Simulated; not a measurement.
**V_Bi (site 1) in SiBi2O5 (Cmc2_1), charge −2**

Aim: the structure, spin and electronic states of V_Bi (site 1) in SiBi2O5 (Cmc2_1) with charge −2. The model is a cell of 64 host atoms with 1 Bi taken out.

Calculated with an electronic-structure code; plane-wave PAW DFT, PBEsol; relaxation and single points of a defect supercell at fixed charge in a uniform background.

### 1. Starting point

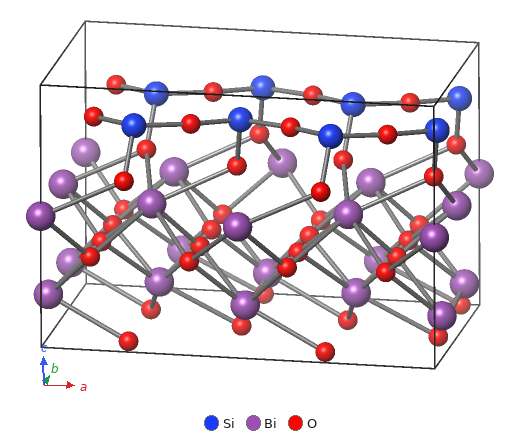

The cell as given, slightly off an axis (silicon blue, bismuth purple, oxygen red). Some periodic images of atoms are drawn too.

The cell holds 63 atoms: 8 Si, 15 Bi and 40 O. Its edges and angles: a = 10.655 Å, b = 10.961 Å, c = 8.065 Å, α = 109.9°, β = 90.0°, γ = 90.0°. It derives from SiBi2O5 (space group Cmc2_1). Nearest the centre at fractional (0.378, 0.528, 0.669): O10 at 2.18 Å, O8 at 2.26 Å, O22 at 2.31 Å, O16 at 2.47 Å, O24 at 2.49 Å, O58 at 2.51 Å, O29 at 3.23 Å, O28 at 3.24 Å. The cell carries charge −2.

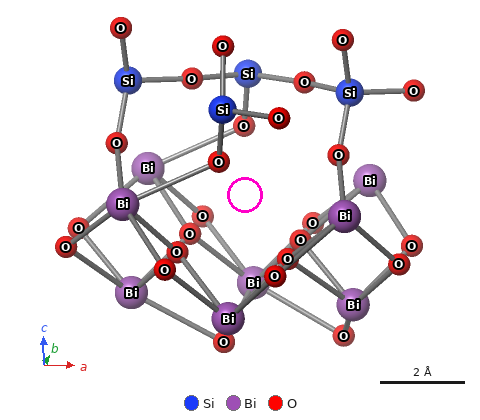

The atoms within 5 Å of the centre. A ring marks the centre wherever it is empty.

Known beforehand: the electronic dielectric constant, (4.57, 5.22, 5.26), and the static one, (17.71, 36.94, 38.67), computed on the host (DFPT, PBEsol).

The cell's shortest repeat is 8.1 Å.

Spin is on, and the cell's moment is fixed at 1 μB.

### 2. Relaxation, PBEsol

Each atom starts 0.03 Å or so off its site in a random direction. Forces are taken at one point at (¼, ¼, ¼). The cell holds 2 electrons more than the neutral one, with a uniform background that keeps it neutral on the whole. The electron count is odd, so at least one spin is unpaired; this run locks the moment at 1 μB.

qm2_M1.relax/input.yaml

```yaml
crystal:
  lattice:
    - [0.0, 0.0, -10.65471661]
    - [0.0, 10.96114709, 0.0]
    - [7.58560187, -2.74028677, 0.0]
  atoms:
    - { symbol: Si, position: [0.09979306, 0.16058631, 0.0] }
    - { symbol: Si, position: [0.34979306, 0.33941369, 0.0] }
    - { symbol: Bi, position: [0.37758924, 0.02779022, 0.66926942] }
    - { symbol: Bi, position: [0.12758924, 0.47220978, 0.33073058] }
    - { symbol: Bi, position: [0.12758924, 0.30684449, 0.66926942] }
    - { symbol: Bi, position: [0.37758924, 0.19315551, 0.33073058] }
    - { symbol: O, position: [0.49242839, 0.1206775, 0.50094877] }
    - { symbol: O, position: [0.24242839, 0.3793225, 0.49905123] }
    - { symbol: O, position: [0.24242839, 0.12979689, 0.50094877] }
    - { symbol: O, position: [0.49242839, 0.37020311, 0.49905123] }
    - { symbol: O, position: [0.08770652, 0.04099567, 0.81619981] }
    - { symbol: O, position: [0.33770652, 0.45900433, 0.18380019] }
    - { symbol: O, position: [0.48575963, 0.26527088, 0.0] }
    - { symbol: O, position: [0.23575963, 0.23472912, 0.0] }
    - { symbol: O, position: [0.08770652, 0.13289577, 0.18380019] }
    - { symbol: O, position: [0.33770652, 0.36710423, 0.81619981] }
    - { symbol: Si, position: [0.09979306, 0.66058631, 0.0] }
    - { symbol: Si, position: [0.34979306, 0.83941369, 0.0] }
    - { symbol: Bi, position: [0.12758924, 0.97220978, 0.33073058] }
    - { symbol: Bi, position: [0.12758924, 0.80684449, 0.66926942] }
    - { symbol: Bi, position: [0.37758924, 0.69315551, 0.33073058] }
    - { symbol: O, position: [0.49242839, 0.6206775, 0.50094877] }
    - { symbol: O, position: [0.24242839, 0.8793225, 0.49905123] }
    - { symbol: O, position: [0.24242839, 0.62979689, 0.50094877] }
    - { symbol: O, position: [0.49242839, 0.87020311, 0.49905123] }
    - { symbol: O, position: [0.08770652, 0.54099567, 0.81619981] }
    - { symbol: O, position: [0.33770652, 0.95900433, 0.18380019] }
    - { symbol: O, position: [0.48575963, 0.76527088, 0.0] }
    - { symbol: O, position: [0.23575963, 0.73472912, 0.0] }
    - { symbol: O, position: [0.08770652, 0.63289577, 0.18380019] }
    - { symbol: O, position: [0.33770652, 0.86710423, 0.81619981] }
    - { symbol: Si, position: [0.59979306, 0.16058631, 0.0] }
    - { symbol: Si, position: [0.84979306, 0.33941369, 0.0] }
    - { symbol: Bi, position: [0.87758924, 0.02779022, 0.66926942] }
    - { symbol: Bi, position: [0.62758924, 0.47220978, 0.33073058] }
    - { symbol: Bi, position: [0.62758924, 0.30684449, 0.66926942] }
    - { symbol: Bi, position: [0.87758924, 0.19315551, 0.33073058] }
    - { symbol: O, position: [0.99242839, 0.1206775, 0.50094877] }
    - { symbol: O, position: [0.74242839, 0.3793225, 0.49905123] }
    - { symbol: O, position: [0.74242839, 0.12979689, 0.50094877] }
    - { symbol: O, position: [0.99242839, 0.37020311, 0.49905123] }
    - { symbol: O, position: [0.58770652, 0.04099567, 0.81619981] }
    - { symbol: O, position: [0.83770652, 0.45900433, 0.18380019] }
    - { symbol: O, position: [0.98575963, 0.26527088, 0.0] }
    - { symbol: O, position: [0.73575963, 0.23472912, 0.0] }
    - { symbol: O, position: [0.58770652, 0.13289577, 0.18380019] }
    - { symbol: O, position: [0.83770652, 0.36710423, 0.81619981] }
    - { symbol: Si, position: [0.59979306, 0.66058631, 0.0] }
    - { symbol: Si, position: [0.84979306, 0.83941369, 0.0] }
    - { symbol: Bi, position: [0.87758924, 0.52779022, 0.66926942] }
    - { symbol: Bi, position: [0.62758924, 0.97220978, 0.33073058] }
    - { symbol: Bi, position: [0.62758924, 0.80684449, 0.66926942] }
    - { symbol: Bi, position: [0.87758924, 0.69315551, 0.33073058] }
    - { symbol: O, position: [0.99242839, 0.6206775, 0.50094877] }
    - { symbol: O, position: [0.74242839, 0.8793225, 0.49905123] }
    - { symbol: O, position: [0.74242839, 0.62979689, 0.50094877] }
    - { symbol: O, position: [0.99242839, 0.87020311, 0.49905123] }
    - { symbol: O, position: [0.58770652, 0.54099567, 0.81619981] }
    - { symbol: O, position: [0.83770652, 0.95900433, 0.18380019] }
    - { symbol: O, position: [0.98575963, 0.76527088, 0.0] }
    - { symbol: O, position: [0.73575963, 0.73472912, 0.0] }
    - { symbol: O, position: [0.58770652, 0.63289577, 0.18380019] }
    - { symbol: O, position: [0.83770652, 0.86710423, 0.81619981] }
  host:
    repeats: [2, 2, 1]
    atoms:
      - { symbol: Si, position: [0.19958613, 0.32117263, 0.0] }
      - { symbol: Si, position: [0.69958613, 0.67882737, 0.0] }
      # ... 14 more atoms of the perfect host
total_charge: -2
basis:
  ecutwfc: 420
  xc_grid: 2
hamiltonian:
  xc: pbesol
kpoints:
  mp_grid: { grid: [1, 1, 1], shift: [0.25, 0.25, 0.25] }
magnetization:
  spin_polarized: true
  initial_magnetization: 1
  spin_locking: { lock_magnetization: hard }
scf:
  occupations: { method: fixed }
  max_iter: 80
output:
  forces: true
  charged_corrections:
    epsilon: [4.57, 5.22, 5.26]
    static_epsilon: [17.71, 36.94, 38.67]
    defect_position: [0.377758, 0.52739, 0.669469]
relax:
  f_tol: 0.03
  max_steps: 80
  random_displacement: { amplitude: 0.03, seed: 8900 }
checkpoint:
  write: "../qm2_M1.relax.run"
  compress: false
  write_wavefunctions: true
  write_every: 100000
```

On the command line:

```console
$ dft run input.yaml --threads 4 --pin off --max-ram 6594MiB --backend cpu --events-out ev --progress --plain --runs-dir out
```

Numbers of over 12 decimals in the logs are rounded to 6 here.

Log:

```text
[... repeated set-up lines and file paths are left out, and long positions are rounded to six places ...]
Engine: dft, x86_64-unknown-linux-gnu
Pseudopotentials: kind: paw
Pseudopotential: Si, paw, valence charge 4, recommended cutoff 420 eV (normal), Si.paw
Pseudopotential: Bi, paw, valence charge 15, recommended cutoff 420 eV (normal), Bi.paw
Pseudopotential: O, paw, valence charge 6, recommended cutoff 420 eV (normal), O.paw
Functional definition: PBEsol
  exchange = pbesol_x
  correlation = pbesol_c
Crystal: 63 atoms, lattice volume = 885.907 Å³
Basis set: ecut = 420 eV, 17341 PW (Γ), exchange–correlation on 144×150×108 points (8 copies of the dense FFT grid, shifted against one another)
Bands: 313, of which v1, the nominal top of the filled ones, is band 250 counted from 1 (249 counted from 0)
Symmetry: 1 space group operations
k-points: 1
Non-local potential: Si, projectors of the file, l = 0: 2, l = 1: 2, l = 2: 2
Non-local potential: Bi, projectors of the file, l = 0: 2, l = 1: 2, l = 2: 2, l = 3: 2
Non-local potential: O, projectors of the file, l = 0: 2, l = 1: 2, l = 2: 1
PAW form: soft (Blöchl's): semilocal exchange-correlation on the pseudo side does not see the compensation charge
PAW frozen core: Si, regenerated for the run's functional, and the local potential with it (the file was generated under x = pbe(κ = 0.804, μ = 0.219515), c = pbe(β = 0.066725))
PAW frozen core: Bi, regenerated for the run's functional, and the local potential with it (the file was generated under x = pbe(κ = 0.804, μ = 0.219515), c = pbe(β = 0.066725))
PAW frozen core: O, regenerated for the run's functional, and the local potential with it (the file was generated under x = pbe(κ = 0.804, μ = 0.219515), c = pbe(β = 0.066725))
PAW one-centre angular grid: Si, 110 points (default); XC on 64 Gauss nodes
PAW one-centre angular grid: Bi, 590 points (default); XC on 64 Gauss nodes
PAW one-centre angular grid: O, 110 points (default); XC on 64 Gauss nodes
Initial density: superposition of atomic densities (chi_scale 0.1, normalization cell, long waves kept (reshape's long-wave potential 0.59 eV rms))
Starting moments: Σ|m| = 1 μB on 63 of 63 sites
Initial wavefunctions: pseudopotential atomic-orbital guess
Functional: x = pbesol(κ = 0.804, μ = 0.123457), c = pbesol(β = 0.046)
SCF iter   1: F=—  HF=-211037.202333 eV  |F-HF|=—  |Δ(HF+E_count)|=         —  Δρ=3.37e-2 (↑3.06e-2 ↓3.37e-2)  dr2=3.32e1  dr2_m=4.12e-1  M=1.000 μB ∫|m|=1.054 μB  β_m=0.30  ethr=3.10e-3  ⟨swp⟩=5.0  Hψ=2244  notcnv=0  defer=114
preconditioner: auto → Resta (q_TF=auto, 2.479 Å⁻¹)  ε∞=3.4  [insulator: Δε(μ)=0.237 eV  Ē_g=17.967 eV  n_scr=230 (ndim 8)  ℏωp=27.9 eV  f_vac=0.018  ε∞_Penn≈3.4]
spin=Collinear: Resta preconditioning applied to the charge; magnetization (m = ρ↑ − ρ↓) channel mixes plain (no charge-response kernel on spin).
SCF iter   2: F=—  HF=-211031.823385 eV  |F-HF|=—  |Δ(HF+E_count)|=    5.38e0  Δρ=2.43e-2 (↑2.00e-2 ↓2.43e-2)  dr2=1.41e1  dr2_m=3.83e-1  M=1.000 μB ∫|m|=1.075 μB  β_m=0.43  ethr=3.10e-3  ⟨swp⟩=3.0  Hψ=1025  notcnv=0  defer=119
SCF iter   3: F=—  HF=-211031.140923 eV  |F-HF|=—  |Δ(HF+E_count)|=   6.82e-1  Δρ=2.22e-2 (↑1.41e-2 ↓2.22e-2)  dr2=1.02e1  dr2_m=3.68e-1  M=1.000 μB ∫|m|=1.098 μB  β_m=0.43  ethr=2.82e-3  ⟨swp⟩=2.5  Hψ=795  notcnv=0  defer=122
SCF iter   4: F=—  HF=-211029.823027 eV  |F-HF|=—  |Δ(HF+E_count)|=    1.32e0  Δρ=1.21e-2 (↑5.77e-3 ↓1.21e-2)  dr2=2.01e0  dr2_m=2.48e-1  M=1.000 μB ∫|m|=1.133 μB  β_m=0.56  ethr=2.04e-3  ⟨swp⟩=2.0  Hψ=826  notcnv=0  defer=118
SCF iter   5: F=—  HF=-211029.842078 eV  |F-HF|=—  |Δ(HF+E_count)|=   1.91e-2  Δρ=9.78e-3 (↑3.04e-3 ↓9.78e-3)  dr2=1.45e0  dr2_m=1.41e-1  M=1.000 μB ∫|m|=1.128 μB  β_m=0.50  ethr=4.02e-4  ⟨swp⟩=2.0  Hψ=776  notcnv=0  defer=122
SCF iter   6: F=—  HF=-211029.765530 eV  |F-HF|=—  |Δ(HF+E_count)|=   7.65e-2  Δρ=6.81e-3 (↑1.95e-3 ↓6.81e-3)  dr2=7.15e-1  dr2_m=7.62e-2  M=1.000 μB ∫|m|=1.137 μB  β_m=0.44  ethr=2.91e-4  ⟨swp⟩=2.5  Hψ=873  notcnv=0  defer=123
SCF iter   7: F=—  HF=-211029.743714 eV  |F-HF|=—  |Δ(HF+E_count)|=   2.18e-2  Δρ=1.16e-3 (↑9.16e-4 ↓1.16e-3)  dr2=2.76e-2  dr2_m=2.11e-3  M=1.000 μB ∫|m|=1.133 μB  β_m=0.49  ethr=1.43e-4  ⟨swp⟩=2.0  Hψ=538  notcnv=0  defer=122
SCF iter   8: F=—  HF=-211029.748941 eV  |F-HF|=—  |Δ(HF+E_count)|=   5.23e-3  Δρ=8.91e-4 (↑4.50e-4 ↓8.91e-4)  dr2=8.67e-3  dr2_m=2.10e-3  M=1.000 μB ∫|m|=1.137 μB  β_m=0.56  ethr=5.54e-6  ⟨swp⟩=2.0  Hψ=795  notcnv=0  defer=123
SCF iter   9: F=—  HF=-211029.753351 eV  |F-HF|=—  |Δ(HF+E_count)|=   4.41e-3  Δρ=6.27e-4 (↑2.28e-4 ↓6.27e-4)  dr2=5.35e-3  dr2_m=8.65e-4  M=1.000 μB ∫|m|=1.140 μB  β_m=0.57  ethr=1.74e-6  ⟨swp⟩=2.0  Hψ=910  notcnv=0  defer=123
SCF iter  10: F=—  HF=-211029.754278 eV  |F-HF|=—  |Δ(HF+E_count)|=   9.26e-4  Δρ=2.90e-4 (↑9.98e-5 ↓2.90e-4)  dr2=1.25e-3  dr2_m=1.37e-4  M=1.000 μB ∫|m|=1.143 μB  β_m=0.53  ethr=1.07e-6  ⟨swp⟩=2.0  Hψ=794  notcnv=0  defer=123
SCF iter  11: F=—  HF=-211029.754448 eV  |F-HF|=—  |Δ(HF+E_count)|=   1.70e-4  Δρ=7.65e-5 (↑5.54e-5 ↓7.65e-5)  dr2=1.53e-4  dr2_m=6.74e-6  M=1.000 μB ∫|m|=1.144 μB  β_m=0.56  ethr=2.51e-7  ⟨swp⟩=2.0  Hψ=571  notcnv=0  defer=123
[...]
relax step   7: F+E_penalty+E_count = -211031.99383936 eV  Δ(F+E_penalty+E_count) = +1.977e-2 eV  max|allowed force component| = 2.748e-1 eV/Å  Δτ_max = 0.0772 Å  (9 SCF iters, dr2 threshold 3.05e-6 eV, rejected (line search))
relax step   8: F+E_penalty+E_count = -211032.03362260 eV  Δ(F+E_penalty+E_count) = -2.001e-2 eV  max|allowed force component| = 6.802e-2 eV/Å  Δτ_max = 0.0386 Å  (14 SCF iters, accepted)
relax step   9: F+E_penalty+E_count = -211032.03768751 eV  Δ(F+E_penalty+E_count) = -4.065e-3 eV  max|allowed force component| = 4.381e-2 eV/Å  Δτ_max = 0.0569 Å  (9 SCF iters, dr2 threshold 1.63e-6 eV, accepted)
relax step  10: F+E_penalty+E_count = -211032.02980782 eV  Δ(F+E_penalty+E_count) = +7.880e-3 eV  max|allowed force component| = 1.545e-1 eV/Å  Δτ_max = 0.0466 Å  (10 SCF iters, rejected (line search))
[...]
relax step  11: F+E_penalty+E_count = -211032.04077065 eV  Δ(F+E_penalty+E_count) = -3.083e-3 eV  max|allowed force component| = 2.616e-2 eV/Å  Δτ_max = 0.0226 Å  (10 SCF iters, accepted)
NSCF: frozen V_eff on 1 k-points
the band table was solved once a step of the walk had ended and its energy, with any forces and stress, was formed, with the checks that follow a solve (2603 applications of the Hamiltonian). They found nothing against the state; [...]
SCF converged after 10 iterations
Stability checked in part: among states of this total moment the steps that led to this state did not find it unstable. No probe was made; neither looks for a lower state of another moment (fixed_total_moment; see scf.lower_state_search)
Magnetization: 1.0000 μB (250.0000 up, 249.0000 down)
Absolute magnetization: 1.1078 μB (∫|ρ↑−ρ↓|, with the PAW one-centre terms)
Spin contamination: 0.0015 ħ² per cell (⟨S²⟩ above its minimum at these occupations)
Per-site moments (μB) at R_I (Å): [(3.2762951228047146e-7, 0.664410), (1.2051761914042423e-7, 0.661473), (0.000323491, 0.898823), [... 60 left out ...]
Free energy (F): -211032.040771 eV
Harris-Foulkes:  -211032.040771 eV  (|F-HF|=9.90e-9)
Internal energy: -211032.040771 eV  (E = F + TS)
E sigma→0 (E₀):  -211032.040771 eV
Fermi energy:    7.823921 (↑ 7.823921, ↓ 7.771944) eV
--- Per-component energies (eV) ---
  E_band       = -1654.939041
  E_kinetic    = 11944.708419
  E_local      = -39710.748931  (includes V_loc(G=0)·N_el)
  E_nonlocal   = 10638.116391
  E_hartree    = 13796.397717
  E_xc         = -5649.039283
  E_vxc        = -6330.731498  (∫ρ·V_xc dr)
  E_paw        = -167748.340842  (= ΣΔE_a)
  E_vpaw       = -5789.173771  (= ΣTr[D̂ρ^β])
  E_aug_tail   = 0.091506  (compensation charges beyond the density's cutoff)
  E_ewald      = -34306.236032
  E_core_change = 3.010285  (= ΣΔE_core)
  E_smearing   = -0.000000  (= −TS)
  E_closure    = -0.000000  (closes the sum)
  E_deformation_potential = -30.886318  (in the stress; not in F)
  Σ components = -211032.040771   (vs F -211032.040771, Δ=0.00e0)
--- Forces (eV/Å), atoms counted from 1 ---
  atom   1  Si    -0.01644408     0.00093342    -0.01020528
  atom   2  Si     0.00646758    -0.01741011    -0.00486644
  [... 5 atoms left out ...]
  atom   8  O     -0.00243261     0.00572711    -0.00179626
  [... 1 atom left out ...]
  atom  10  O     -0.00214852    -0.00786403     0.00266546
  [... 5 atoms left out ...]
  atom  16  O      0.00428358     0.00723798     0.00190106
  [... 5 atoms left out ...]
  atom  22  O      0.00217248    -0.00006854    -0.00576156
  [... 1 atom left out ...]
  atom  24  O     -0.00032591     0.00485928    -0.00097797
  [... 1 atom left out ...]
  atom  26  O     -0.00984891     0.00026096    -0.00350632
  [... 1 atom left out ...]
  atom  28  O     -0.00087533    -0.00975393    -0.00067037
  atom  29  O     -0.00823083    -0.00893377     0.00410105
  [... 18 atoms left out ...]
  atom  48  Si    -0.00395519     0.00953147     0.00352338
  [... 9 atoms left out ...]
  atom  58  O     -0.00577627    -0.00729244     0.00281465
  [... 5 atoms left out ...]
  max |Σ_I F_I| component: 2.23e-5 eV/Å
--- Charged-cell corrections in eV (Makov–Payne, q = -2.000 e, ε = [17.710, 36.940, 38.670]) ---
  F (periodic)     = -211032.040771  (uncorrected; the corrections below are reported, never added to it)
  E_corr1          = +0.290426  (monopole, q²α_M/2ε̄L, of the cell on which ε is isotropic)
  F Makov-Payne    = -211031.750344  (F + E_corr1; no measured alignment; for a localised charge, not one spread in a band: unchecked)
  no potential alignment in this run, which stands beside a crystal: run the host's input off dft write-host-input, and read the two finished runs by dft place-levels (neither reads a slab, a wire or a sheet, whose cell leaves a vacuum)
--- Band table (eV) ---
  k-point 0 ↑: bands = ["-14.1503", "-14.1110", "-14.0604", "-14.0269", [... 305 left out ...] "17.1807", "17.2503", "17.3097", "17.4252"]
  k-point 0 ↓: bands = ["-14.1122", "-14.0737", "-14.0306", "-14.0238", [... 305 left out ...] "17.1884", "17.2577", "17.3194", "17.4329"]
--- Relaxed structure (11 steps of the walk, 8 accepted, 0 SCFs on fresh bases) ---
  F+E_penalty+E_count = -211032.04077065 eV   max|allowed force component| = 2.616e-2 eV/Å
  atoms:
    - { symbol: Si, position: [0.097576, 0.162727, 0.005070] }
    - { symbol: Si, position: [0.351602, 0.334977, 0.000170] }
    [... 5 atoms left out ...]
    - { symbol: O, position: [0.243694, 0.365253, 0.477197] }
    [... 1 atom left out ...]
    - { symbol: O, position: [0.503182, 0.358330, 0.454987] }
    [... 5 atoms left out ...]
    - { symbol: O, position: [0.350197, 0.338167, 0.802872] }
    [... 5 atoms left out ...]
    - { symbol: O, position: [0.499032, 0.633664, 0.493079] }
    [... 1 atom left out ...]
    - { symbol: O, position: [0.240718, 0.637039, 0.496136] }
    [... 1 atom left out ...]
    - { symbol: O, position: [0.078366, 0.533608, 0.828607] }
    [... 1 atom left out ...]
    - { symbol: O, position: [0.486229, 0.754972, -0.014437] }
    - { symbol: O, position: [0.232918, 0.728721, -0.017710] }
    [... 18 atoms left out ...]
    - { symbol: Si, position: [0.603620, 0.655595, -0.010883] }
    [... 9 atoms left out ...]
    - { symbol: O, position: [0.619601, 0.541623, 0.803646] }
    [... 5 atoms left out ...]
```

Wall time 1.9 min (4 threads of AMD EPYC 9R45, shared host); peak memory 3.1 GiB; 7.4 min of CPU time.

The steps of the relaxation:

```csv
step,energy less that of the first step (eV),largest force component (eV/Å)
1,0.0000,3.2777
2,-1.7669,2.0595
3,-2.1598,0.3613
4,-2.1080,0.4924
5,-2.2441,0.1742
6,-2.2591,0.1146
7,-2.2393,0.2748
8,-2.2791,0.0680
9,-2.2831,0.0438
10,-2.2753,0.1545
11,-2.2862,0.0262
```

Relaxation steps 4, 7, 10 were tried and not accepted.

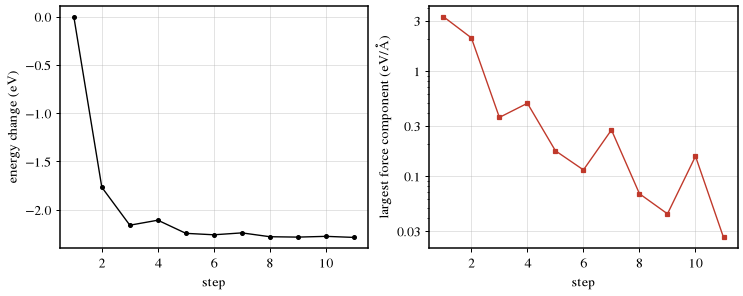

Energy and largest force along the relaxation.

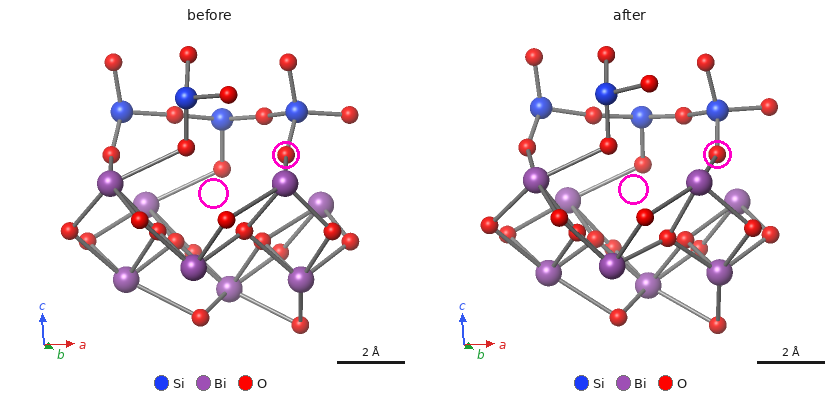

Before and after: the atoms that start within 5 Å of the centre. O58, which moves most, is ringed if it is among them. A ring with no atom in it marks the empty centre.

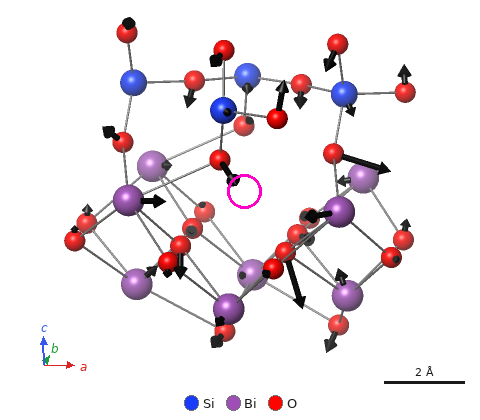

Displacements in the relaxation from the typed sites near the centre, exaggerated; the longest in the cell stands for 0.36 Å. A ring marks the centre wherever it is empty.

The atoms that moved most (Å, from the sites as typed, ahead of the random displacement):

```csv
atom,dx,dy,dz,length
O58,-0.094,0.041,-0.341,0.356
O10,-0.333,-0.010,-0.116,0.353
O16,-0.100,-0.281,-0.134,0.327
Bi36,-0.066,0.158,0.196,0.261
O46,-0.127,-0.185,-0.025,0.226
O13,0.222,-0.018,-0.033,0.225
O8,-0.165,-0.095,-0.015,0.191
O22,-0.059,0.163,-0.071,0.188
```

The largest force component ends at 0.0262 eV/Å, within the tolerance of 0.03 eV/Å. The energy fell by 2.29 eV, counted from the randomly displaced start.

Neighbours of the ideal centre at the end:

```csv
atom,distance (Å)
O8,2.395
O10,2.459
O22,2.482
O24,2.578
O16,2.662
O58,2.781
O28,3.120
O29,3.134
```

(Continued in part 2 of 3.)

[Logs are printed without paths, hosts, clocks, repeated set-up lines and the standing remarks that a program may print on its own settings, such as how far it seeks lower states.]

[Hosts, paths, dates, database ids (printed as entryN), source tags and the programs' standing remarks are cut or masked in the printed files.]

[A defect's name tells the site on which it was built; relaxed atoms can leave that site.]

[For some hosts the program warned that the k-mesh of the response run may be too coarse for force constants and the static dielectric constant; such warnings are not shown here.]
